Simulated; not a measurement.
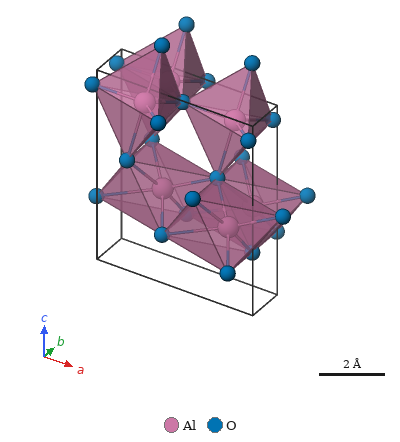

The structure (polyhedral view of the cell 2 times as large as that of the calculation, set on its symmetry axes, seen slightly off an axis; polyhedra are completed across the faces of the cell). An atom can appear more than once, as a periodic image.

Single-point calculation, with input and output: Al$_{2}$O$_{3}$

- system: Al$_{2}$O$_{3}$ (5 atoms in the cell)
- method: DFT PBEsol, scalar-relativistic, plane waves, PAW, PAW set soft_1, no spin polarisation

The structure derives from a Materials Project entry. Figures and captions count atoms from 1; the log counts them from 0 in places.

### Output
```
Warning: [file] the record states the generating functional pbe (its physics header spells it `PBE`), which answers neither for hamiltonian.xc's functional nor for the pbesol family's — results may be inconsistent (PPs are generated against a specific XC)
Warning: [file] the record states the generating functional pbe (its physics header spells it `PBE`), which answers neither for hamiltonian.xc's functional nor for the pbesol family's — results may be inconsistent (PPs are generated against a specific XC)
basis.fft_grid_basis auto: the FFT boxes are laid along the combinations [[1, -1, 0], [0, 1, 0], [0, -1, 1]] of the cell's own vectors, 3.016, 6.030 and 3.016 Å long. The dense box has 24×45×24 points. Along the cell's own vectors, as sized, it would have 45×45×45, 3.52 times as many. Of the 2 symmetry operations that the crystal satisfies within crystal.symmetry.tolerance (time reversal apart; of a slab, those that keep its plane) the dense box along the cell's own vectors carries 2, and the one as laid loses 1 of those. basis.fft_grid_basis: typed keeps the cell's own vectors: state it where this run's energies or levels are differenced outside the engine with another run's, or held beside a run that keeps those vectors. Those combinations have planes normal to reciprocal vector 3, as the cell's own vectors have. Each planar average written beside output.write_density, output.write_potential has a row for each plane of the box: 24. The volumetric files lie along those combinations, not along the cell's own vectors: a cube or XSF file states them, and fields.json those of NumPy files.
Engine: dft, aarch64-unknown-linux-gnu
Pseudopotentials: kind: paw
Pseudopotential: Al, paw, valence charge 3, recommended cutoff 420 eV (normal), [file]
Pseudopotential: O, paw, valence charge 6, recommended cutoff 420 eV (normal), [file]
Functional definition: PBEsol
  exchange = pbesol_x
  correlation = pbesol_c
Crystal: 5 atoms, lattice volume = 45.470 Å³
Basis set: ecut = 420 eV, 877 PW (Γ), FFT grids on a1−a2, a2, −a2+a3, exchange–correlation on 48×90×48 points (8 copies of the dense FFT grid, shifted against one another)
Bands: 17, of which v1, the nominal top of the filled ones, is band 12 counted from 1 (11 counted from 0)
Symmetry: 2 space group operations
Space group: Cm (ITA 8), of the structure as read, at distance tolerance 3.6e-5 Å
k-points: 205 of 729 (time reversal used)
Non-local potential: Al, projectors of the file, l = 0: 2, l = 1: 2, l = 2: 1
Non-local potential: O, projectors of the file, l = 0: 2, l = 1: 2, l = 2: 1
PAW form: soft (Blöchl's): semilocal exchange-correlation on the pseudo side does not see the compensation charge
PAW frozen core: Al, regenerated for the run's functional, and the local potential with it (the file was generated under x = pbe(κ = 0.804, μ = 0.2195149727645171), c = pbe(β = 0.06672455060314922))
PAW frozen core: O, regenerated for the run's functional, and the local potential with it (the file was generated under x = pbe(κ = 0.804, μ = 0.2195149727645171), c = pbe(β = 0.06672455060314922))
PAW one-centre angular grid: Al, 110 points (default); XC on 64 Gauss nodes
PAW one-centre angular grid: O, 110 points (default); XC on 64 Gauss nodes
Initial density: superposition of atomic densities (chi_scale 0.1, normalization cell, long waves kept (reshape's long-wave potential 0.01 eV rms))
Initial wavefunctions: pseudopotential atomic-orbital guess
Functional: x = pbesol(κ = 0.804, μ = 0.12345679012345678), c = pbesol(β = 0.046)
SCF iter   1: F=—  HF=-2740.794870 eV  |F-HF|=—  |Δ(HF+E_count)|=         —  Δρ=1.24e-1  dr2=6.94e0  ethr=3.10e-3  ⟨swp⟩=6.0  Hψ=19116  notcnv=0
preconditioner: auto → none  [insulator: Δε(μ)=5.546 eV  Ē_g=17.557 eV  σ=0.050 eV  W_gap=1.00  n_scr=10 (ndim 8)  ℏωp=27.0 eV  f_vac=0.000  D(μ)=0.00/eV (n_scr^D=0)  ε∞_Penn≈3.4]
SCF iter   2: F=—  HF=-2738.836546 eV  |F-HF|=—  |Δ(HF+E_count)|=    1.96e0  Δρ=3.39e-2  dr2=3.31e-1  ethr=3.10e-3  ⟨swp⟩=2.4  Hψ=8519  notcnv=0  defer=205
SCF iter   3: F=—  HF=-2738.768818 eV  |F-HF|=—  |Δ(HF+E_count)|=   6.77e-2  Δρ=1.27e-2  dr2=4.37e-2  ethr=1.38e-3  ⟨swp⟩=2.0  Hψ=3926  notcnv=0  defer=205
SCF iter   4: F=—  HF=-2738.764344 eV  |F-HF|=—  |Δ(HF+E_count)|=   4.47e-3  Δρ=9.42e-4  dr2=2.58e-4  ethr=1.82e-4  ⟨swp⟩=3.0  Hψ=6257  notcnv=0  defer=205
SCF iter   5: F=—  HF=-2738.764309 eV  |F-HF|=—  |Δ(HF+E_count)|=   3.51e-5  Δρ=2.65e-4  dr2=1.30e-5  ethr=1.08e-6  ⟨swp⟩=2.0  Hψ=5162  notcnv=0  defer=205
SCF iter   6: F=—  HF=-2738.764338 eV  |F-HF|=—  |Δ(HF+E_count)|=   2.86e-5  Δρ=4.80e-5  dr2=6.42e-7  ethr=5.42e-8  ⟨swp⟩=2.1  Hψ=5383  notcnv=0  defer=205
SCF iter   7: F=-2738.764337 eV  HF=-2738.764337 eV  |F-HF|=1.43e-8  |Δ(HF+E_count)|=   9.10e-8  Δρ=1.02e-5  dr2=2.64e-8  ethr=4.17e-10  ⟨swp⟩=13.1  Hψ=28103  notcnv=0
SCF 1 converged in 7 iterations: F = -2738.764337 eV  dr2 = 2.64e-8
  greatest PAW one-centre occupation: 0.861 electrons in one spin orbital (limit 2), on the O atom at site 2 (counted from 0), in its partial waves of l = 0
```

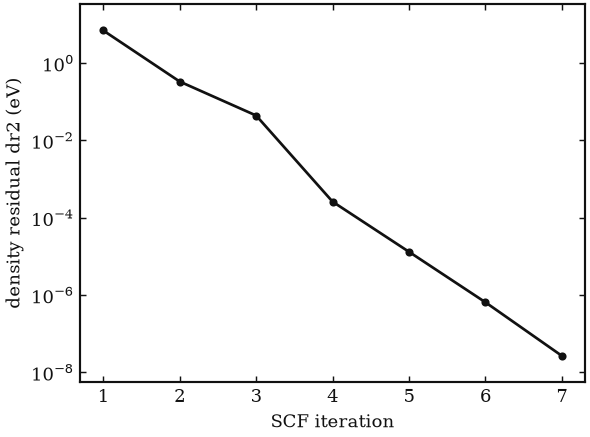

Convergence of the self-consistent field: density residual dr2 against the SCF iteration. The residual falls at every step.

```
SCF converged after 7 iterations
Free energy (F): -2738.764337 eV
Harris-Foulkes:  -2738.764337 eV  (|F-HF|=1.43e-8)
Internal energy: -2738.764337 eV  (E = F + TS)
E sigma→0 (E₀):  -2738.764337 eV
Fermi energy:    9.582465 eV
--- Per-component energies (eV) ---
  E_band       = 13.736848
  E_kinetic    = 566.618186
  E_local      = -1029.587986  (includes V_loc(G=0)·N_el)
  E_nonlocal   = 177.385249
  E_hartree    = 387.919395
  E_xc         = -291.660374
  E_vxc        = -337.222271  (∫ρ·V_xc dr)
  E_paw        = -1386.368504  (= ΣΔE_a)
  E_vpaw       = -139.293515  (= ΣTr[D̂ρ^β])
  E_aug_tail   = 0.002388  (compensation charges beyond the density's cutoff)
  E_ewald      = -1163.216833
  E_core_change = 0.144142  (= ΣΔE_core)
  E_smearing   = -0.000000  (= −TS)
  E_closure    = 0.000000  (closes the sum)
  Σ components = -2738.764337   (vs F -2738.764337, Δ=0.00e0)
--- Forces (eV/Å), atoms counted from 1 ---
  atom   1  Al     1.37624369     0.79457467    -0.20997862
  atom   2  Al    -0.02073762    -0.01197287    -0.00343853
  atom   3  O      0.01215504     0.00701772     0.00338771
  atom   4  O     -0.34818679    -0.20102573    -0.20661763
  atom   5  O     -1.01948859    -0.58860201     0.41665204
  max |Σ_I F_I| component: 1.43e-5 eV/Å
--- Stress (GPa, compression-positive) ---
        3.701004       1.707439      -2.661658
        1.707439       1.729423      -1.536709
       -2.661655      -1.536707       2.024393
  P = ⅓ Tr σ = 2.4849 GPa (24.849 kbar)
--- Band table (eV; the first three rows and the last of 205) ---
  k-point 0: bands = ["-12.1325", "-10.3911", "-9.2863", "2.5171", "3.0681", "3.7134", "3.7190", "5.5577", "5.5745", "6.5540", "6.6365", "7.5421", "11.6228", "15.0194", "15.1734", "19.8290", "19.9349"]
  k-point 1: bands = ["-12.0060", "-10.3235", "-9.2361", "2.2000", "2.9670", "3.6360", "3.7177", "5.3208", "5.4723", "6.0630", "6.6623", "7.3818", "12.3125", "15.2811", "15.5764", "19.3906", "20.0134"]
  k-point 2: bands = ["-11.6590", "-10.1395", "-9.1284", "1.4866", "2.5924", "3.4443", "3.5561", "4.6709", "5.1722", "5.6797", "6.6310", "7.0198", "13.5638", "15.4868", "16.5331", "18.6775", "19.4188"]
  k-point 204: bands = ["-10.8317", "-9.6938", "-9.1252", "0.2900", "1.7489", "2.5783", "3.1168", "4.1949", "4.6539", "5.5816", "6.4140", "6.6391", "14.2739", "15.4485", "16.9908", "18.9814", "19.5919"]
```

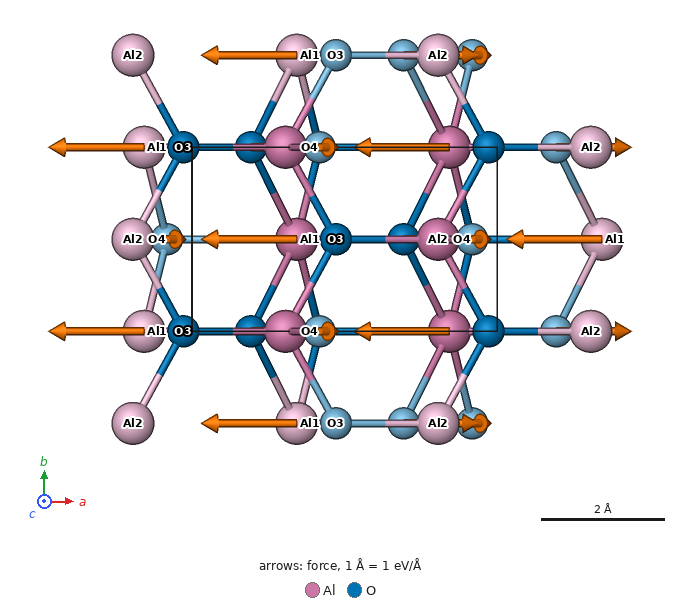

Forces on the atoms as orange arrows (ball-and-stick view of the cell 2 times as large as that of the calculation, set on its symmetry axes, along the c axis; neighbours outside the cell are drawn fainter; atoms are numbered from 1 in the order of the input); the smallest are left out. The largest act on Al1 (1.60 eV/Å); O5 (1.25 eV/Å). The geometry is not a stationary point of this energy.

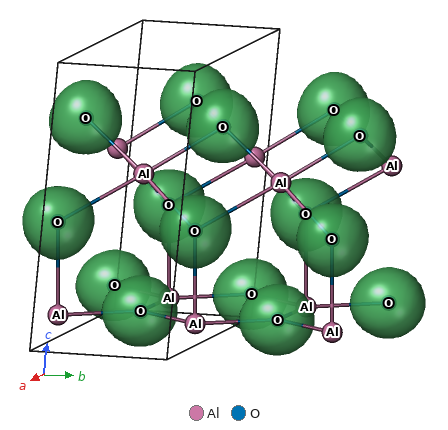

Isosurface of the valence pseudo-density at 1 e/Å³ (green), seen slightly off an axis. Sticks mark near contacts. The outline is the cell set on symmetry axes. At this value the density breaks into separate islands; it holds about 60 % of the electrons treated as valence. It is pinched off along the Al–O (1.74 Å), Al–O (1.80 Å), Al–O (1.92 Å) and Al–O (1.96 Å) contacts. On the grid the lowest density along these lines, outside the cores, is 0.63 e/Å³ (Al–O, 1.74 Å), 0.58 e/Å³ (Al–O, 1.80 Å), 0.47 e/Å³ (Al–O, 1.92 Å) and 0.43 e/Å³ (Al–O, 1.96 Å). The fields are those of the smooth PAW valence density.

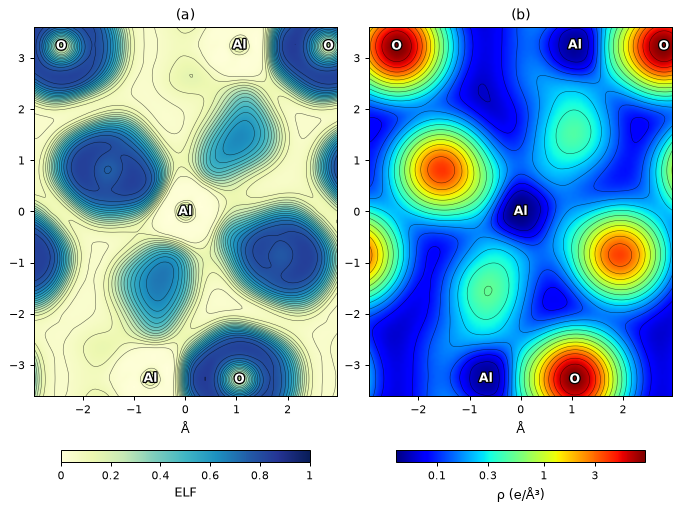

(a) ELF; (b) valence electron density on the (011) plane of the conventional cell. Al–O (1.74 Å): the density is about 0.79 e/Å³ at the midpoint; the ELF is about 0.80 at the midpoint. Away from the nuclei the density in this plane falls to 0.06 e/Å³ at its lowest.

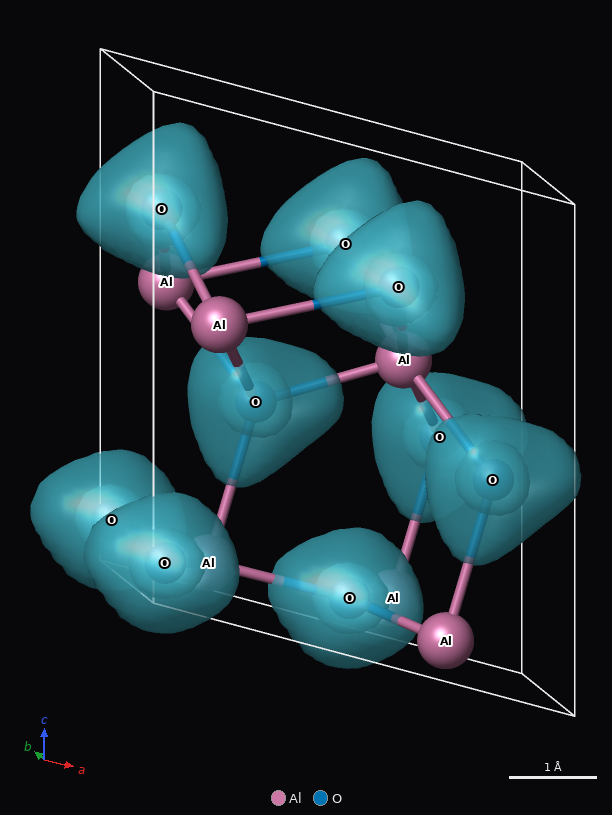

Isosurface of the ELF at 0.75 (cyan), seen slightly off an axis. Only the valence region is drawn (cores and ρ < 0.01 e/Å³ removed). Sticks mark near contacts. The outline is the cell set on symmetry axes. Profiles from the grid: Al–O (1.74 Å): the ELF is about 0.80 at the midpoint. Al–O (1.80 Å): the ELF is about 0.85 at the midpoint.

This output came from the following input.

### Input file
```yaml
crystal:
  lattice:
    - [1.507852395, 0.8705589861, 5.7732355065]
    - [-1.507852395, 0.8705589861, 5.7732355065]
    - [0.0, -1.7411179723, 5.7732355065]
  atoms:
    - { symbol: Al, position: [0.7343103373, 0.8434356252, 0.8434356252] }
    - { symbol: Al, position: [0.3067075237, 0.3067075237, 0.3067075237] }
    - { symbol: O, position: [0.9717980845, 0.9717980845, 0.9717980845] }
    - { symbol: O, position: [0.4178903625, 0.4178903625, 0.4178903625] }
    - { symbol: O, position: [0.1935424801, 0.1935424801, 0.1935424801] }
basis:
  ecutwfc: 420
kpoints:
  mp_grid: { grid: [9, 9, 9] }
hamiltonian:
  xc: pbesol
  pseudopotentials: { kind: paw, paw: { folder: soft_1 } }
scf:
  occupations: { method: gaussian, width: 0.05 }
output:
  forces: true
  stress: true
  eigenvalues: true
  write_density: true
  write_potential: true
  elf: true
  volumetric_format: npy
```

Launch command:
```bash
dft run input.yaml --threads 2 --pin off --max-ram 4096MiB --backend cpu --events-out ev --progress --plain --runs-dir out
```

### Results in brief

- outcome: converged
- space group (tolerance 0.01 Å): Cm (8)
- electrons treated: 24
- free energy: −2738.7643 eV
- Fermi energy: 9.582 eV
- gap on the k-point mesh: 4.08 eV
- pressure: 2.48 GPa
- largest force (length of the vector): 1.603 eV/Å
- hardware: 2 threads of Arm Neoverse N1, 98 GiB of memory available, shared host
- wall time: 20 s (CPU time 39 s)
- peak memory: 0.43 GiB

### Notes

The program warns: the PAW datasets were made with another functional.
